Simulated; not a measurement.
**The energy per atom of LaF3 (P-3c1)**

Wanted: LaF3 (P-3c1) at rest, in the settings of the defect cells.

Calculated with an electronic-structure code; plane-wave PAW DFT, PBEsol; relaxation of a reference phase for chemical potentials; PAW set soft_1.

## Step 1: Set-up

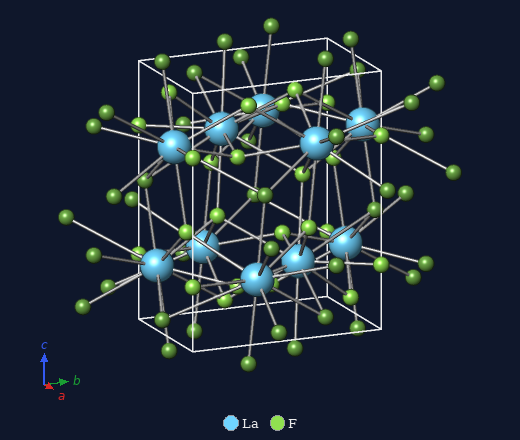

Start, viewed slightly off an axis; lanthanum blue, fluorine green. Some periodic images of atoms are drawn too.

## Step 2: Reference phase

Lattice and positions are set free, within the symmetry that the program keeps.

Input file pbesol/input.yaml:

```yaml
crystal:
  lattice:
    - [7.1672004, 0.0, 0.0]
    - [-3.5836002, 6.2069776, 0.0]
    - [0.0, 0.0, 7.3317556]
  atoms:
    - { symbol: La, position: [0.34180189, 0.34180189, 0.75] }
    - { symbol: La, position: [0.0, 0.65819811, 0.75] }
    - { symbol: La, position: [0.65819811, 0.0, 0.75] }
    - { symbol: La, position: [0.65819811, 0.65819811, 0.25] }
    - { symbol: La, position: [0.0, 0.34180189, 0.25] }
    - { symbol: La, position: [0.34180189, 0.0, 0.25] }
    - { symbol: F, position: [0.0, 0.0, 0.75] }
    - { symbol: F, position: [0.0, 0.0, 0.25] }
    - { symbol: F, position: [0.33333333, 0.66666667, 0.81773157] }
    - { symbol: F, position: [0.66666667, 0.33333333, 0.68226843] }
    - { symbol: F, position: [0.66666667, 0.33333333, 0.18226843] }
    - { symbol: F, position: [0.33333333, 0.66666667, 0.31773157] }
    - { symbol: F, position: [0.31185487, 0.94404266, 0.58139909] }
    - { symbol: F, position: [0.05595734, 0.36781221, 0.58139909] }
    - { symbol: F, position: [0.63218779, 0.68814513, 0.58139909] }
    - { symbol: F, position: [0.36781221, 0.05595734, 0.91860091] }
    - { symbol: F, position: [0.68814513, 0.63218779, 0.91860091] }
    - { symbol: F, position: [0.94404266, 0.31185487, 0.91860091] }
    - { symbol: F, position: [0.68814513, 0.05595734, 0.41860091] }
    - { symbol: F, position: [0.94404266, 0.63218779, 0.41860091] }
    - { symbol: F, position: [0.36781221, 0.31185487, 0.41860091] }
    - { symbol: F, position: [0.63218779, 0.94404266, 0.08139909] }
    - { symbol: F, position: [0.31185487, 0.36781221, 0.08139909] }
    - { symbol: F, position: [0.05595734, 0.68814513, 0.08139909] }
basis:
  ecutwfc: 420
  xc_grid: 2
hamiltonian:
  xc: pbesol
  pseudopotentials: { kind: paw, paw: { folder: soft_1 }, xc_functional: pbe }
kpoints:
  mp_grid: { grid: [5, 5, 4] }
scf:
  occupations: { method: fermi_dirac, width: 0.01 }
  max_iter: 150
output:
  forces: true
  stress: true
relax:
  f_tol: 0.01
  max_steps: 60
  cell: {}
checkpoint:
  write: "../pbesol.run"
  compress: false
  write_wavefunctions: false
  write_every: 100000
```

Run with:

```sh
$ dft run input.yaml --threads 4 --pin off --max-ram 7536MiB --backend cpu --events-out ev --progress --plain --runs-dir out
```

Numbers of over 12 decimals in the logs are rounded to 6 here.

Output:

```text
[... repeated set-up lines and file paths are left out, and long positions are rounded to six places ...]
Engine: dft, aarch64-unknown-linux-gnu
Pseudopotentials: kind: paw
Pseudopotential: La, paw, valence charge 11, recommended cutoff 420 eV (normal), soft_1/La.paw
Pseudopotential: F, paw, valence charge 7, recommended cutoff 420 eV (normal), soft_1/F.paw
Functional definition: PBEsol
  exchange = pbesol_x
  correlation = pbesol_c
Crystal: 24 atoms, lattice volume = 326.165 Å³
Basis set: ecut = 420 eV, 6307 PW (Γ), exchange–correlation on 96×96×100 points (8 copies of the dense FFT grid, shifted against one another)
Bands: 120, of which v1, the nominal top of the filled ones, is band 96 counted from 1 (95 counted from 0)
Symmetry: 12 space group operations
Space group: P-3c1 (ITA 165), of the structure as read, at distance tolerance 6.9e-5 Å
k-points: 17 of 100
Non-local potential: La, projectors of the file, l = 0: 3, l = 1: 2, l = 2: 2, l = 3: 3
Non-local potential: F, projectors of the file, l = 0: 2, l = 1: 2, l = 2: 1
PAW form: soft (Blöchl's): semilocal exchange-correlation on the pseudo side does not see the compensation charge
PAW frozen core: La, regenerated for the run's functional, and the local potential with it (the file was generated under x = pbe(κ = 0.804, μ = 0.219515), c = pbe(β = 0.066725))
PAW frozen core: F, regenerated for the run's functional, and the local potential with it (the file was generated under x = pbe(κ = 0.804, μ = 0.219515), c = pbe(β = 0.066725))
PAW one-centre angular grid: La, 590 points (default); XC on 64 Gauss nodes
PAW one-centre angular grid: F, 110 points (default); XC on 64 Gauss nodes
Initial density: superposition of atomic densities (chi_scale 0.1, normalization cell, long waves kept (reshape's long-wave potential 0.01 eV rms))
Initial wavefunctions: pseudopotential atomic-orbital guess
Functional: x = pbesol(κ = 0.804, μ = 0.123457), c = pbesol(β = 0.046)
SCF iter   1: F=—  HF=-51440.727711 eV  |F-HF|=—  |Δ(HF+E_count)|=         —  Δρ=1.53e-1  dr2=8.10e1  ethr=3.10e-3  ⟨swp⟩=4.1  Hψ=7170  notcnv=0
preconditioner: auto → Resta (q_TF=auto, 2.498 Å⁻¹)  ε∞=8.8  [insulator: Δε(μ)=1.559 eV  Ē_g=9.861 eV  σ=0.010 eV  W_gap=1.00  n_scr=82 (ndim 8)  ℏωp=27.6 eV  f_vac=0.000  D(μ)=0.00/eV (n_scr^D=0)  ε∞_Penn≈8.8]
SCF iter   2: F=—  HF=-51428.743936 eV  |F-HF|=—  |Δ(HF+E_count)|=    1.20e1  Δρ=3.32e-2  dr2=6.66e0  ethr=3.10e-3  ⟨swp⟩=3.0  Hψ=4703  notcnv=0
SCF iter   3: F=—  HF=-51427.275946 eV  |F-HF|=—  |Δ(HF+E_count)|=    1.47e0  Δρ=1.79e-2  dr2=2.38e0  ethr=3.10e-3  ⟨swp⟩=3.4  Hψ=4169  notcnv=0
SCF iter   4: F=—  HF=-51426.502607 eV  |F-HF|=—  |Δ(HF+E_count)|=   7.73e-1  Δρ=7.34e-3  dr2=2.15e-1  ethr=1.24e-3  ⟨swp⟩=6.9  Hψ=5505  notcnv=0
SCF iter   5: F=—  HF=-51426.478237 eV  |F-HF|=—  |Δ(HF+E_count)|=   2.44e-2  Δρ=4.00e-3  dr2=4.26e-2  ethr=1.12e-4  ⟨swp⟩=5.8  Hψ=5184  notcnv=0  defer=41
SCF iter   6: F=—  HF=-51426.479097 eV  |F-HF|=—  |Δ(HF+E_count)|=   8.60e-4  Δρ=8.90e-4  dr2=3.08e-3  ethr=2.22e-5  ⟨swp⟩=5.9  Hψ=5028  notcnv=0  defer=28
SCF iter   7: F=—  HF=-51426.482336 eV  |F-HF|=—  |Δ(HF+E_count)|=   3.24e-3  Δρ=3.02e-4  dr2=3.61e-4  ethr=1.60e-6  ⟨swp⟩=5.1  Hψ=4237  notcnv=0  defer=20
SCF iter   8: F=—  HF=-51426.482541 eV  |F-HF|=—  |Δ(HF+E_count)|=   2.05e-4  Δρ=6.07e-5  dr2=2.48e-5  ethr=1.88e-7  ⟨swp⟩=4.0  Hψ=4014  notcnv=0  defer=8
SCF iter   9: F=—  HF=-51426.482721 eV  |F-HF|=—  |Δ(HF+E_count)|=   1.80e-4  Δρ=1.80e-5  dr2=2.37e-6  ethr=1.29e-8  ⟨swp⟩=2.9  Hψ=3901  notcnv=0  defer=7
SCF iter  10: F=—  HF=-51426.482722 eV  |F-HF|=—  |Δ(HF+E_count)|=   7.48e-7  Δρ=1.35e-5  dr2=5.39e-7  ethr=1.24e-9  ⟨swp⟩=2.6  Hψ=3649  notcnv=0  defer=4
SCF iter  11: F=—  HF=-51426.482722 eV  |F-HF|=—  |Δ(HF+E_count)|=   1.02e-8  Δρ=9.24e-6  dr2=1.90e-7  ethr=2.81e-10  ⟨swp⟩=2.4  Hψ=3671  notcnv=0  defer=3
SCF iter  12: F=-51426.482722 eV  HF=-51426.482722 eV  |F-HF|=8.92e-9  |Δ(HF+E_count)|=   2.63e-8  Δρ=2.85e-6  dr2=2.23e-8  ethr=5.21e-11  ⟨swp⟩=4.0  Hψ=6896  notcnv=0
SCF 1 converged in 12 iterations: F = -51426.482722 eV  dr2 = 2.23e-8
  greatest PAW one-centre occupation: 0.973 electrons in one spin orbital (limit 2), on the La atom at site 5 (counted from 0), in its partial waves of l = 0
relax step   1: F+E_penalty+E_count = -51426.48272164 eV  Δ(F+E_penalty+E_count) = +0.000e0 eV  max|allowed force component| = 7.536e-2 eV/Å  Δτ_max = 0.0000 Å  P = -1.789 GPa  Ω = 326.165 Å³  (12 SCF iters, dr2 threshold 1.00e-7 eV, accepted)
[... the SCF cycles and remarks between the steps are left out from here to the last step ...]
relax step   2: F+E_penalty+E_count = -51426.49979362 eV  Δ(F+E_penalty+E_count) = -1.707e-2 eV  max|allowed force component| = 7.108e-2 eV/Å  Δτ_max = 0.0103 Å  P = +2.158 GPa  Ω = 316.862 Å³  energy of the carried Pulay correction = +2.435e-2 eV  (7 SCF iters, dr2 threshold 2.40e-6 eV, rejected (line search))
relax step   3: F+E_penalty+E_count = -51426.52109347 eV  Δ(F+E_penalty+E_count) = -3.837e-2 eV  max|allowed force component| = 1.910e-2 eV/Å  Δτ_max = 0.0087 Å  P = -0.035 GPa  Ω = 322.020 Å³  energy of the carried Pulay correction = +1.076e-2 eV  (10 SCF iters, accepted)
relax step   4: F+E_penalty+E_count = -51426.52151313 eV  Δ(F+E_penalty+E_count) = -4.197e-4 eV  max|allowed force component| = 9.412e-3 eV/Å  Δτ_max = 0.0044 Å  P = -0.003 GPa  Ω = 321.922 Å³  energy of the carried Pulay correction = +1.102e-2 eV  (6 SCF iters, dr2 threshold 2.28e-8 eV, accepted)
relax step   5: F+E_penalty+E_count = -51426.51116618 eV  Δ(F+E_penalty+E_count) = +1.035e-2 eV  max|allowed force component| = 9.447e-3 eV/Å  Δτ_max = 0.0000 Å  P = -0.076 GPa  Ω = 321.922 Å³  stress off target by 8.77e-2 GPa  SCF on the basis re-selected at this cell (its energy is not comparable with the rows above)  (5 SCF iters)
relax step   6: F+E_penalty+E_count = -51426.51178562 eV  Δ(F+E_penalty+E_count) = -6.194e-4 eV  max|allowed force component| = 7.791e-4 eV/Å  Δτ_max = 0.0008 Å  P = -0.001 GPa  Ω = 321.718 Å³  energy of the carried Pulay correction = +5.310e-4 eV  (5 SCF iters, dr2 threshold 1.92e-8 eV, accepted)
iter 1 solved again at ethr=2.31e-8 eV; its pass at ethr=3.10e-3 eV (dr2=4.44e-5 eV) is discarded
SCF iter   1: F=—  HF=-51426.511053 eV  |F-HF|=—  |Δ(HF+E_count)|=         —  Δρ=7.28e-6  dr2=3.48e-8  ethr=2.31e-8  ⟨swp⟩=6.2  Hψ=15372  notcnv=0
SCF iter   2: F=—  HF=-51426.511190 eV  |F-HF|=—  |Δ(HF+E_count)|=   1.37e-4  Δρ=3.36e-6  dr2=1.28e-8  ethr=1.81e-11  ⟨swp⟩=3.1  Hψ=4692  notcnv=0
SCF iter   3: F=—  HF=-51426.511190 eV  |F-HF|=—  |Δ(HF+E_count)|=   9.77e-9  Δρ=1.42e-6  dr2=3.63e-9  ethr=6.66e-12  ⟨swp⟩=2.4  Hψ=3109  notcnv=0
SCF iter   4: F=—  HF=-51426.511190 eV  |F-HF|=—  |Δ(HF+E_count)|=   3.64e-9  Δρ=4.51e-7  dr2=5.36e-10  ethr=1.89e-12  ⟨swp⟩=2.0  Hψ=3167  notcnv=0
SCF iter   5: F=-51426.511190 eV  HF=-51426.511190 eV  |F-HF|=5.09e-11  |Δ(HF+E_count)|=  3.93e-10  Δρ=2.74e-7  dr2=1.78e-10  ethr=1.00e-12  ⟨swp⟩=4.0  Hψ=6900  notcnv=0
SCF 7 converged in 5 iterations: F = -51426.511190 eV  dr2 = 1.78e-10
relax step   7: F+E_penalty+E_count = -51426.51118965 eV  Δ(F+E_penalty+E_count) = +5.960e-4 eV  max|allowed force component| = 7.977e-4 eV/Å  Δτ_max = 0.0000 Å  P = -0.003 GPa  Ω = 321.718 Å³  stress off target by 8.89e-3 GPa  SCF on the basis re-selected at this cell (its energy is not comparable with the rows above)  (5 SCF iters)
basis re-selected at this cell: Δ(F+E_penalty+E_count) = +5.960e-4 eV, ΔP = -0.002 GPa vs the last step (what re-selecting the basis moved, of the pressure what is left beyond the Pulay correction that the steps carried, after the strain that the cell walked [...]
SCF converged after 5 iterations
Free energy (F): -51426.511190 eV
Harris-Foulkes:  -51426.511190 eV  (|F-HF|=5.09e-11)
Internal energy: -51426.511190 eV  (E = F + TS)
E sigma→0 (E₀):  -51426.511190 eV
Fermi energy:    9.223791 eV
--- Per-component energies (eV) ---
  E_band       = -475.228384
  E_kinetic    = 4670.851391
  E_local      = -11091.541232  (includes V_loc(G=0)·N_el)
  E_nonlocal   = 2105.084825
  E_hartree    = 4118.145583
  E_xc         = -2225.197926
  E_vxc        = -2641.466504  (∫ρ·V_xc dr)
  E_paw        = -35537.655945  (= ΣΔE_a)
  E_vpaw       = -1754.460092  (= ΣTr[D̂ρ^β])
  E_aug_tail   = 0.012472  (compensation charges beyond the density's cutoff)
  E_ewald      = -13467.988543
  E_core_change = 1.778185  (= ΣΔE_core)
  E_smearing   = -0.000000  (= −TS)
  E_closure    = -0.000000  (closes the sum)
  Σ components = -51426.511190   (vs F -51426.511190, Δ=0.00e0)
--- Forces (eV/Å), atoms counted from 1 ---
  atom   1  La    -0.00039887    -0.00069086    -0.00000000
  atom   2  La    -0.00039887     0.00069086     0.00000000
  atom   3  La     0.00079774     0.00000000     0.00000000
  atom   4  La     0.00039887     0.00069086     0.00000000
  atom   5  La     0.00039887    -0.00069086    -0.00000000
  atom   6  La    -0.00079774    -0.00000000     0.00000000
  atom   7  F      0.00000000    -0.00000000    -0.00000000
  atom   8  F     -0.00000000     0.00000000     0.00000000
  atom   9  F      0.00000000     0.00000000     0.00050528
  atom  10  F      0.00000000    -0.00000000    -0.00050528
  atom  11  F     -0.00000000     0.00000000    -0.00050528
  atom  12  F     -0.00000000     0.00000000     0.00050528
  atom  13  F      0.00005266    -0.00016036    -0.00042888
  atom  14  F      0.00011254     0.00012579    -0.00042888
  atom  15  F     -0.00016520     0.00003457    -0.00042888
  atom  16  F      0.00005266     0.00016036     0.00042888
  atom  17  F      0.00011254    -0.00012579     0.00042888
  atom  18  F     -0.00016520    -0.00003457     0.00042888
  atom  19  F     -0.00005266     0.00016036     0.00042888
  atom  20  F     -0.00011254    -0.00012579     0.00042888
  atom  21  F      0.00016520    -0.00003457     0.00042888
  atom  22  F     -0.00005266    -0.00016036    -0.00042888
  atom  23  F     -0.00011254     0.00012579    -0.00042888
  atom  24  F      0.00016520     0.00003457    -0.00042888
  max |Σ_I F_I| component: 1.50e-18 eV/Å
--- Stress (GPa, compression-positive) ---
       -0.008892       0.000000      -0.000000
        0.000000      -0.008892      -0.000000
       -0.000000      -0.000000       0.007707
  P = ⅓ Tr σ = -0.0034 GPa (-0.034 kbar)
--- Relaxed structure (5 steps of the walk, 4 accepted, 2 SCFs on fresh bases) ---
  F+E_penalty+E_count = -51426.51118965 eV   max|allowed force component| = 7.977e-4 eV/Å   (the final SCF, on the basis selected at the relaxed cell)
  cell:  # Å, volume = 321.7182 Å³
    - [7.134296, 0, -4.830456823500579e-18]
    - [-3.567148, 6.178482, 2.4152284117502904e-18]
    - [-4.941361612338561e-18, 0, 7.298654]
  atoms:
    - { symbol: La, position: [0.342290, 0.342290, 0.75] }
    - { symbol: La, position: [5.603061681123739e-17, 0.657710, 0.75] }
    - { symbol: La, position: [0.657710, 0, 0.75] }
    - { symbol: La, position: [0.657710, 0.657710, 0.25] }
    - { symbol: La, position: [2.7928730808955435e-17, 0.342290, 0.25] }
    - { symbol: La, position: [0.342290, 0, 0.25] }
    - { symbol: F, position: [0, 0, 0.75] }
    - { symbol: F, position: [0, 0, 0.25] }
    - { symbol: F, position: [0.333333, 0.666667, 0.817115] }
    - { symbol: F, position: [0.666667, 0.333333, 0.682885] }
    - { symbol: F, position: [0.666667, 0.333333, 0.182885] }
    - { symbol: F, position: [0.333333, 0.666667, 0.317115] }
    - { symbol: F, position: [0.311248, 0.942565, 0.581018] }
    - { symbol: F, position: [0.057435, 0.368683, 0.581018] }
    - { symbol: F, position: [0.631317, 0.688752, 0.581018] }
    - { symbol: F, position: [0.368683, 0.057435, 0.918982] }
    - { symbol: F, position: [0.688752, 0.631317, 0.918982] }
    - { symbol: F, position: [0.942565, 0.311248, 0.918982] }
    - { symbol: F, position: [0.688752, 0.057435, 0.418982] }
    - { symbol: F, position: [0.942565, 0.631317, 0.418982] }
    - { symbol: F, position: [0.368683, 0.311248, 0.418982] }
    - { symbol: F, position: [0.631317, 0.942565, 0.081018] }
    - { symbol: F, position: [0.311248, 0.368683, 0.081018] }
    - { symbol: F, position: [0.057435, 0.688752, 0.081018] }
```

Elapsed: 82 s, on 4 threads of Arm Neoverse V1, shared host; peak memory 1.4 GiB; 5.3 min of CPU time.

Relaxation path:

| step | energy less that of the first step (eV) | largest force component (eV/Å) | pressure (GPa) | volume (Å³) |
| --- | --- | --- | --- | --- |
| 1 | 0.0000 | 0.0754 | -1.79 | 326.17 |
| 2 | -0.0171 | 0.0711 | 2.16 | 316.86 |
| 3 | -0.0384 | 0.0191 | -0.04 | 322.02 |
| 4 | -0.0388 | 0.0094 | 0.00 | 321.92 |
| 5 | -0.0284 | 0.0094 | -0.08 | 321.92 |
| 6 | -0.0291 | 0.0008 | 0.00 | 321.72 |
| 7* | -0.0285 | 0.0008 | 0.00 | 321.72 |

Relaxation steps marked * repeat the geometry before them on a plane-wave basis chosen anew for their cell, so energy and pressure can jump there. The log counts 2 steps on a newly chosen plane-wave basis, not all of them marked here; energy and pressure can jump at such steps. Relaxation step 2 was tried and not accepted.

Forces are held to the 12 operations that the run works with; a distortion that breaks them can't arise in this run.

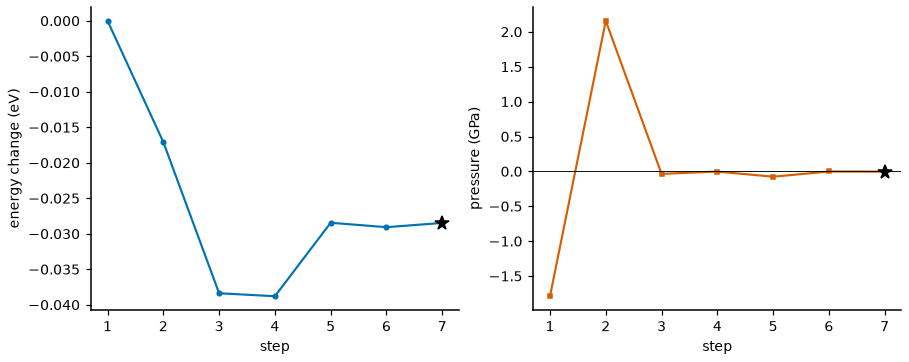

Energy and pressure along the relaxation. Stars mark steps on a basis chosen anew.

| conventional cell, symmetrised | before | after | change |
| --- | --- | --- | --- |
| a (Å) | 7.167 | 7.134 | -0.5 % |
| b (Å) | 7.167 | 7.134 | -0.5 % |
| c (Å) | 7.332 | 7.299 | -0.5 % |
| volume (Å³/atom) | 13.59 | 13.40 | -1.4 % |

Final coordinates:

```xyz
24
Lattice="7.1343 0.0000 0.0000 -3.5671 6.1785 0.0000 0.0000 0.0000 7.2987" Properties=species:S:1:pos:R:3 pbc="T T T"
La    1.2210    2.1148    5.4740
La   -2.3461    4.0636    5.4740
La    4.6923    0.0000    5.4740
La    2.3461    4.0636    1.8247
La   -1.2210    2.1148    1.8247
La    2.4420    0.0000    1.8247
F     0.0000    0.0000    5.4740
F     0.0000    0.0000    1.8247
F     0.0000    4.1190    5.9638
F     3.5671    2.0595    4.9841
F     3.5671    2.0595    1.3348
F     0.0000    4.1190    2.3145
F    -1.1417    5.8236    4.2407
F    -0.9054    2.2779    4.2407
F     2.0471    4.2554    4.2407
F     2.4254    0.3549    6.7073
F     2.6618    3.9006    6.7073
F     5.6143    1.9230    6.7073
F     4.7089    0.3549    3.0580
F     4.4725    3.9006    3.0580
F     1.5200    1.9230    3.0580
F     1.1417    5.8236    0.5913
F     0.9054    2.2779    0.5913
F    -2.0471    4.2554    0.5913
```

Numbers from this step:

| Quantity | Value |
| --- | --- |
| energy per atom on the program's zero | -2142.7713 eV |

The relaxation ends with a largest force component of 8.0e-4 eV/Å and a pressure of 0.00 GPa.

## Step 3: What came out

| Property | Result |
| --- | --- |
| formation energy from La (dhcp) and F (F2 molecule) | -4.165 eV/atom |
| volume per atom, start and end | 13.59 and 13.40 Å³ |
| cell vectors at the end, lengths | 7.134, 7.134, 7.299 Å |

In words: The cell shrank by 1.4 % in volume. From the first step to the last the energy fell by 0.028 eV, across changes of basis, and the largest move was 0.010 Å (F18 and 11 other atoms alike). The energy per atom is on the program's own zero and has a meaning only in differences between runs alike.

[Logs are printed without paths, hosts, clocks, repeated set-up lines and the standing remarks that a program may print on its own settings, such as how far it seeks lower states.]

[Elemental Th, Pa, Ac and Ra were run at their measured lattice, without relaxation.]

[Hosts, paths, dates, database ids (printed as entryN), source tags and the programs' standing remarks are cut or masked in the printed files.]
